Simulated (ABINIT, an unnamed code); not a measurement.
# SiC (Moissanite 3C): response to strain, field and displacements

How stiff is SiC (Moissanite 3C), and how do its ions respond?

Calculated with ABINIT 10.8.3; DFT LDA, scalar-relativistic, plane waves, PseudoDojo norm-conserving pseudopotentials.

Experimental background.

“On melting of silicon carbide under pressure” (2012, arxiv:1210.3244) quotes from earlier work for SiC, 3C polytype (zincblende) (single crystals from silicon oxide and carbon black reaction at 2800 K, annealed in air): lattice constant a (a of cubic 3C-SiC starting crystals) 4.357 Å [Starting-material characterisation; no method, uncertainty or temperature given].

“Infrared properties of SiC particles” (1999, arxiv:astro-ph/9903031) quotes from earlier work for SiC, 3C (beta, cubic zinc blende) (literature average; scatter up to 0.2): ε∞ (high-frequency dielectric constant) 6.49 [average of published experimental values; polytype label garbled in the row, 3C inferred …].

“The effects of helium, strontium, and silver triple ions implanted into SiC” (2023, pmc:10585298) reports for SiC, zincblende 3C (polycrystalline, some 6H present), by Raman spectroscopy, 532 nm (un-implanted polycrystalline wafer, mainly 3C with some 6H): Raman mode (TO, upper component of the split transverse peak) about 794.3 cm⁻¹ [polycrystalline mixed 3C/6H wafer; TO peak is split, unlike ideal 3C].

“Optical properties of silicon carbide for astrophysical applications I. New laboratory infrared reflectance spectra and optical constants” (2008, arxiv:0803.1210) reports for SiC, 3C (zinc blende), by FTIR reflectance, classical dispersion analysis (high-purity CVD 3C-SiC wafer, 292 K): infrared mode (TO at Gamma) about 797.5 cm⁻¹ [TO position from reflectance band and dispersion fit; imperfect surface polish].

Most raw output is cut from this account.

**1. Set-up**

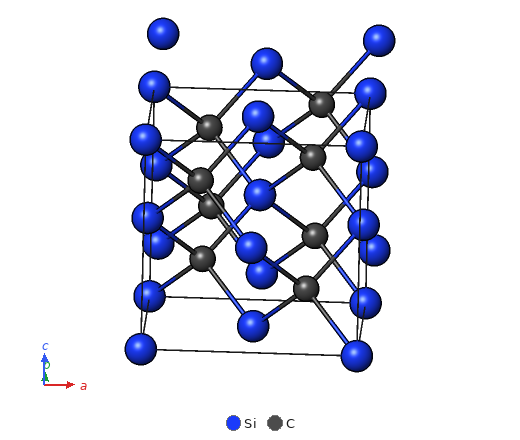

Start, viewed slightly off an axis; silicon blue, carbon dark grey. 1×2×1 cells are drawn. This picture shows the conventional cell, with its axes. Bonds to atoms that aren't drawn are left out. Some periodic images of atoms are drawn too.

**2. A first look**

A first run with smearing and empty bands tells whether the crystal has a gap, which decides between fixed occupations and smearing later on.

probe.abi

```
# ground state
tolvrs 1.0d-08
prtden 1
prtwf 1

# basis, mesh and filling
ecut 46.0
ecutsm 3.0
ngkpt 8 8 8
nshiftk 1
shiftk 0.0 0.0 0.0
istwfk *1
occopt 7
tsmear 0.005
nband 9
nstep 100
diemac 9.0
prtebands 0
prtgsr 0
useylm 1

# cell and atoms
acell 5.82332589 5.82332589 5.82332589
rprim 
    -0.7071067812 0.0 0.7071067812
    0.0 0.7071067812 0.7071067812
    -0.7071067812 0.7071067812 0.0
ntypat 2
znucl 14 6
natom 2
typat 1 2
xred 
    0.0 0.0 0.0
    0.25 0.25 0.25
pp_dirpath "./pseudo"
pseudos "Si.upf, C.upf"
```

Started as:

```console
$ OMP_NUM_THREADS=1 mpirun -n 4 abinit probe.abi > probe.log
```

Numbers from this step:

| Quantity | Value |
| --- | --- |
| volume per atom | 10.35 Å³ |
| pressure | -4.872 GPa |
| gap on the k-mesh | 1.328 eV |

A gap of 1.3 eV opens on this mesh, so the crystal is taken as an insulator.

**3. Relaxing the cell and atoms**

The harmonic expansion needs vanishing forces, and a free crystal bears no stress, so cell and atoms are brought to rest. Stress is more sensitive to the basis than forces are: the last 3 Ha under the cutoff are smoothed with ecutsm.

relax.abi

```
# relaxation
ionmov 2
optcell 2
dilatmx 1.08
ntime 40
tolmxf 1.0d-05
tolvrs 1.0d-14
prtwf 0
prtden 0
chksymtnons 0

# basis, mesh and filling
ecut 46.0
ecutsm 3.0
ngkpt 10 10 10
nshiftk 1
shiftk 0.0 0.0 0.0
istwfk *1
occopt 1
nband 4
nstep 100
diemac 9.0
prtebands 0
prtgsr 0
useylm 1

# cell and atoms
acell 5.82332589 5.82332589 5.82332589
rprim 
    -0.7071067812 0.0 0.7071067812
    0.0 0.7071067812 0.7071067812
    -0.7071067812 0.7071067812 0.0
ntypat 2
znucl 14 6
natom 2
typat 1 2
xred 
    0.0 0.0 0.0
    0.25 0.25 0.25
pp_dirpath "./pseudo"
pseudos "Si.upf, C.upf"
```

Started as:

```console
$ OMP_NUM_THREADS=1 mpirun -n 4 abinit relax.abi > relax.log
```

The steps of the relaxation:

```csv
step,energy less that of the first step (eV),largest force (eV/Å),volume (Å³)
1,0.0000,0.0000,20.69
2,-0.0063,0.0000,20.38
3,-0.0071,0.0000,20.23
4,-0.0071,0.0000,20.24
```

```csv
"conventional cell, symmetrised",before,after,change
a (Å),4.358,4.326,-0.7 %
b (Å),4.358,4.326,-0.7 %
c (Å),4.358,4.326,-0.7 %
volume (Å³/atom),10.35,10.12,-2.2 %
```

Final coordinates:

```xyz
2
Lattice="-2.1629 0.0000 2.1629 0.0000 2.1629 2.1629 -2.1629 2.1629 0.0000" Properties=species:S:1:pos:R:3 pbc="T T T"
Si    0.0000    0.0000    0.0000
C    -1.0814    1.0814    1.0814
```

This step gave:

* volume per atom: 10.12 Å³
* pressure: -3.34e-4 GPa

The volume changes by -2.2 % in this run and stands -2.2 % from the first cell.

**4. Self-consistent run for the response**

The response is built on these wavefunctions, so the potential is converged far more tightly than an energy would need. The mesh is shifted off Γ, since shifted meshes converge sums over the zone faster. ecutsm smooths the kinetic energy at the cutoff, which the strain response needs since the basis changes with the cell.

gs.abi

```
# ground state
tolvrs 1.0d-16
prtden 1
prtwf 1

# basis, mesh and filling
ecut 46.0
ecutsm 3.0
ngkpt 8 8 8
nshiftk 4
shiftk 
    0.5 0.5 0.5
    0.5 0.0 0.0
    0.0 0.5 0.0
    0.0 0.0 0.5
istwfk *1
occopt 1
nband 4
nstep 100
diemac 9.0
prtebands 0
prtgsr 0
useylm 1

# cell and atoms
acell 5.780194036 5.780194036 5.780194036
rprim 
    -0.7071067812 0.0 0.7071067812
    0.0 0.7071067812 0.7071067812
    -0.7071067812 0.7071067812 0.0
ntypat 2
znucl 14 6
natom 2
typat 1 2
xred 
    0.0 0.0 0.0
    0.25 0.25 0.25
pp_dirpath "./pseudo"
pseudos "Si.upf, C.upf"
```

Started as:

```console
$ OMP_NUM_THREADS=1 mpirun -n 4 abinit gs.abi > gs.log
```

Numbers from this step:

| Property | Result |
| --- | --- |
| pressure | -0.001840 GPa |

The cell stands at -0.0018 GPa, close enough for phonons.

**5. The gap at rest**

Empty bands on the ground state's density check that the gap assumed so far is there in this cell.

gap.abi

```
# empty bands on the ground state's density
iscf -2
getden_filepath "gso_DEN"
tolwfr 1.0d-12
nbdbuf 2
prtwf 0

# basis, mesh and filling
ecut 46.0
ecutsm 3.0
ngkpt 12 12 12
nshiftk 1
shiftk 0.0 0.0 0.0
istwfk *1
occopt 1
nband 8
nstep 100
diemac 9.0
prtebands 0
prtgsr 0
useylm 1

# cell and atoms
acell 5.780194036 5.780194036 5.780194036
rprim 
    -0.7071067812 0.0 0.7071067812
    0.0 0.7071067812 0.7071067812
    -0.7071067812 0.7071067812 0.0
ntypat 2
znucl 14 6
natom 2
typat 1 2
xred 
    0.0 0.0 0.0
    0.25 0.25 0.25
pp_dirpath "./pseudo"
pseudos "Si.upf, C.upf"
```

Started as:

```console
$ OMP_NUM_THREADS=1 mpirun -n 4 abinit gap.abi > gap.log
```

Read from the output:

- gap on the k-mesh: 1.311 eV

In this cell the gap on the mesh is 1.3 eV, indirect (smallest direct 4.6 eV), so fixed occupations hold.

**6. Linear response at Γ**

The derivative of the wavefunctions by k comes first, since the response to a field is built on it; then the field and the displacements that symmetry doesn't supply are solved at q = 0. Strain perturbations add the elastic and piezoelectric tensors.

It reads the wavefunctions written in step 4.

dfpt_gamma.abi

```
ndtset 2

# common to the responses
getwfk_filepath "gso_WFK"
kptopt 2
nqpt 1
qpt 0.0 0.0 0.0
asr 0
chneut 0

# d/dk
rfelfd1 2
rfdir1 1 1 1
iscf1 -3
tolwfr1 1.0d-20

# displacements, field, strain
rfphon2 1
rfatpol2 1 2
rfdir2 1 1 1
rfelfd2 3
getddk2 1
rfstrs2 3
tolvrs2 1.0d-10
prtwf2 0

# basis, mesh and filling
ecut 46.0
ecutsm 3.0
ngkpt 8 8 8
nshiftk 4
shiftk 
    0.5 0.5 0.5
    0.5 0.0 0.0
    0.0 0.5 0.0
    0.0 0.0 0.5
istwfk *1
occopt 1
nband 4
nstep 100
diemac 9.0
prtebands 0
prtgsr 0
useylm 1

# cell and atoms
acell 5.780194036 5.780194036 5.780194036
rprim 
    -0.7071067812 0.0 0.7071067812
    0.0 0.7071067812 0.7071067812
    -0.7071067812 0.7071067812 0.0
ntypat 2
znucl 14 6
natom 2
typat 1 2
xred 
    0.0 0.0 0.0
    0.25 0.25 0.25
pp_dirpath "./pseudo"
pseudos "Si.upf, C.upf"
```

Started as:

```console
$ OMP_NUM_THREADS=1 mpirun -n 4 abinit dfpt_gamma.abi > dfpt_gamma.log
```

Numbers from this step:

```yaml
miss_of_the_charge_sum_rule: 6.38e-5 e
largest_acoustic_frequency_at_the_zone_centre_before_the_sum_rule: 0.44 cm⁻¹
highest_optical_zone_centre_mode_no_lo_to_term: 798.0 cm⁻¹
lowest_optical_zone_centre_mode: 798.0 cm⁻¹
mean_high_frequency_dielectric_constant: 6.87
largest_born_charge_in_size_third_of_the_trace: 2.722 e
```

Born charge (rows field, columns displacement), before the sum rule (e), principal values of the symmetric part by kind of site:

```csv
atom,atoms with these values,low,middle,high,mean
Si1,1,2.72,2.72,2.72,2.72
C2,1,-2.72,-2.72,-2.72,-2.72
```

In full for Si1:

```
2.72 0.00 0.00
0.00 2.72 0.00
0.00 0.00 2.72
```

High-frequency dielectric tensor:

```
6.87 0.00 0.00
0.00 6.87 0.00
0.00 0.00 6.87
```

The acoustic modes at Γ come out as far as 0.4 cm⁻¹ from zero, where they should vanish, a small numerical error; the Born charges miss their sum rule by 6.4e-5 e, which is good.

**7. Zone-centre analysis**

anaddb reads the merged derivatives, imposes the acoustic sum rule and charge neutrality, and adds the LO-TO term along chosen directions. Relaxed-ion constants follow from the clamped ones, the internal strain and the force constants.

anaddb.abi

```
ddb_filepath "gamma_DDB"
output_file "anaddb.abo"
outdata_prefix "anaddb"
asr 1
chneut 1
enunit 2
eivec 1
nph1l 1
qph1l 0.0 0.0 0.0 1.0
dieflag 3
nph2l 3
qph2l 
    1.0 0.0 0.0 0.0
    0.0 0.0 1.0 0.0
    1.0 1.0 1.0 0.0
elaflag 3
instrflag 1
piezoflag 3
```

mrgddb.in

```
gamma_DDB
merged
2
dfpt_gammao_DS2_DDB
gso_DDB
```

Started as:

```console
$ mrgddb < mrgddb.in > mrgddb.log
$ OMP_NUM_THREADS=1 anaddb anaddb.abi > anaddb.log
```

Read from the output:

| Item | Value |
| --- | --- |
| miss of the charge sum rule | 6.40e-5 e |
| mean static dielectric constant | 10.23 |
| highest mode moved by the LO-TO term | 973.9 cm⁻¹ |

No LO-TO term; unit eigenvectors of the mass-weighted matrix, from anaddb's displacements. The modes at Γ (shares of kinetic energy by element, %):

```csv
mode,frequency (cm⁻¹),symmetry,Si %,C %
1,0.0,acoustic,70,30
2,0.0,acoustic,70,30
3,0.0,acoustic,70,30
4,798.0,T2,30,70
5,798.0,T2,30,70
6,798.0,T2,30,70
```

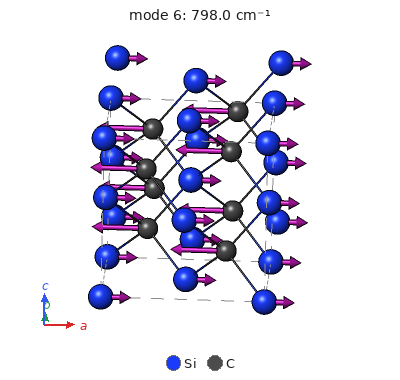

Displacement patterns of mode 6 at Γ; arrows are exaggerated. Bonds to atoms that aren't drawn are left out. 1×2×1 conventional cells are drawn. Some periodic images of atoms are drawn too.

Trace of the oscillator strength, degenerate modes summed. Infrared lines, with heights relative to the strongest:

```csv
position (cm⁻¹),lines merged,"IR intensity, relative"
798,3,100
```

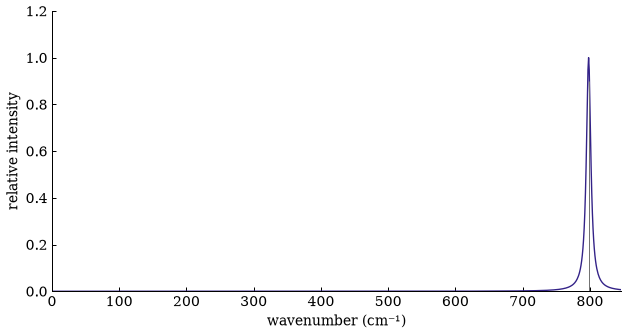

The infrared spectrum, broadened with Lorentzians of width 8 cm⁻¹; bars mark the lines.

Static dielectric tensor (ions relaxed, fixed cell):

```
10.23  0.00  0.00
 0.00 10.23  0.00
 0.00  0.00 10.23
```

C, clamped ions (GPa):

```
403.4 140.7 140.7   0.0   0.0   0.0
140.7 403.4 140.7   0.0   0.0   0.0
140.7 140.7 403.4   0.0   0.0   0.0
  0.0   0.0   0.0 284.6   0.0   0.0
  0.0   0.0   0.0   0.0 284.6   0.0
  0.0   0.0   0.0   0.0   0.0 284.6
```

C, relaxed ions (GPa):

```
403.4 140.7 140.7   0.0   0.0   0.0
140.7 403.4 140.7   0.0   0.0   0.0
140.7 140.7 403.4   0.0   0.0   0.0
  0.0   0.0   0.0 254.5   0.0   0.0
  0.0   0.0   0.0   0.0 254.5   0.0
  0.0   0.0   0.0   0.0   0.0 254.5
```

Piezoelectric e, clamped ions (C/m²). Tensor:

```csv
field along,xx,yy,zz,yz,xz,xy
x,0,0,0,0.9051,0,0
y,0,0,0,0,0.9051,0
z,0,0,0,0,0,0.9051
```

Piezoelectric e, relaxed ions (C/m²). Tensor:

```csv
field along,xx,yy,zz,yz,xz,xy
x,0,0,0,-0.0423,0,0
y,0,0,0,0,-0.0423,0
z,0,0,0,0,0,-0.0423
```

The rule moves no optical mode by more than 0.1 cm⁻¹.

**8. Sum rules set otherwise (asr 0)**

Without the rule the raw error of the acoustic modes shows.

anaddb.abi, as its differences from that of step 7:

```diff
@@ -3,4 +3,4 @@
 outdata_prefix "anaddb"
-asr 1
-chneut 1
+asr 0
+chneut 0
 enunit 2
```

mrgddb.in is that of step 7.

Zone-centre frequencies as printed; negative means imaginary. Modes:

```csv
mode,frequency (cm⁻¹)
1,0.44
2,0.44
3,0.44
4,798
5,798
6,798
```

**9. Finite strains in the unnamed code**

Finite strains of the cell give the same constants by another road.

This step: DFT LDA, scalar-relativistic, plane waves, PseudoDojo norm-conserving pseudopotentials (unnamed code).

input.yaml

```yaml
crystal:
  lattice:
    - [-2.1628607162, 0.0, 2.1628607162]
    - [0.0, 2.1628607162, 2.1628607162]
    - [-2.1628607162, 2.1628607162, 0.0]
  atoms:
    - { symbol: Si, position: [0.0, 0.0, 0.0] }
    - { symbol: C, position: [0.25, 0.25, 0.25] }
kpoints:
  mp_grid: { grid: [12, 12, 12] }
hamiltonian:
  xc: lda
  pseudopotentials: { kind: nc, accuracy: standard }
scf:
  occupations: { method: fixed }
output:
  forces: true
  stress: true
  eigenvalues: true
basis:
  ecutwfc: 1251.724
elastic:
  mode: relaxed_ion
```

Started as:

```console
$ dft run input.yaml --threads 4 --pin off --max-ram 8192MiB --backend cpu --events-out ev --progress --plain --runs-dir out
```

Run time: 65 s. Hardware: 4 threads; peak memory 0.55 GiB.

Read from the output:

```yaml
pressure: -0.001483 GPa
```

The Voigt bulk modulus by finite strains is 228.2 GPa.

**10. Side by side**

The two runs side by side. Further quantities:

```csv
quantity,ABINIT,unnamed code
C11 (GPa),403.4,403.4
C12 (GPa),140.7,140.7
C13 (GPa),140.7,140.7
C22 (GPa),403.4,403.4
C23 (GPa),140.7,140.7
C33 (GPa),403.4,403.4
C44 (GPa),254.5,254.5
C55 (GPa),254.5,254.5
C66 (GPa),254.5,254.5
```

**11. What came out**

| Property | Result |
| --- | --- |
| space group after relaxation | F-43m |
| volume per atom | 10.1 Å³ |
| highest optical zone-centre mode (no LO-TO term) | 798.0 cm⁻¹ |
| highest mode moved by the LO-TO term | 973.9 cm⁻¹ |
| mean high-frequency dielectric constant | 6.87 |
| largest Born charge in size (third of the trace) | 2.72 e |
| mean static dielectric constant | 10.2 |
| C11, C33, C44, C12 (relaxed ions) | 403.4, 403.4, 254.5, 140.7 GPa |
| imaginary optical modes at the zone centre (no q mesh in this session) | none |

**Reading.** SiC (Moissanite 3C) has a bulk modulus of 228.2 GPa (Voigt mean, relaxed ions). Its largest piezoelectric constant is 0.042 C/m² in size. At the LDA level the optical modes of SiC (Moissanite 3C) at the zone centre (no LO-TO term) lie at 798 cm⁻¹. Along the directions run, the highest mode that the macroscopic field moves lies at 974 cm⁻¹. Lattice motion raises the mean dielectric constant from 6.87 to 10.23. Letting the ions relax under strain lowers the stiffness by up to 30 GPa. Strain response and finite strains agree within 0.0 % of the largest constant. The Lyddane-Sachs-Teller relation holds: (ωLO/ωTO)² is 1.49 and ε₀/ε∞ is 1.49. These are harmonic frequencies at zero temperature: anharmonic shifts and linewidths and thermal expansion are left out.

Calculation against experiment:

```
                                       quantity  measured  LDA PseudoDojo norm-conserving, ABINIT
                         lattice constant a (Å)     4.357                          4.326 (-0.7 %)
                        ε∞ (mean of the tensor)      6.49                           6.87 (+5.9 %)
Raman mode, TO, upper component of the … (cm⁻¹)     794.3                            798 (+0.5 %)
              infrared mode, TO at Gamma (cm⁻¹)     797.5                            798 (+0.1 %)
```

Measured values from arxiv:1210.3244 (2012), arxiv:astro-ph/9903031 (1999), pmc:10585298 (2023) and arxiv:0803.1210 (2008).

**Verdict.** The lattice constant a is off by -0.7 %: fair agreement. The ε∞ is off by +5.9 %: good agreement. The Raman mode is off by +0.5 %: good agreement. The infrared mode is off by +0.1 %: good agreement. The grades are ours: good and fair within 0.7 and 1.5 % for the lattice constant a, 7 and 18 % for the ε∞, 3 and 7 % for the Raman mode and 3 and 7 % for the infrared mode. Zero-point motion and thermal expansion (measured at up to 292 K) are not in the computed lattice constants, Raman mode and infrared mode.

[Host names and launcher messages were left out of these logs when they were recorded.]

[Logs are printed without paths, hosts, clocks, repeated set-up lines and the standing remarks that a program may print on its own settings, such as how far it seeks lower states.]

[Hosts, paths, dates, database ids (printed as entryN), source tags and the programs' standing remarks are cut or masked in the printed files.]
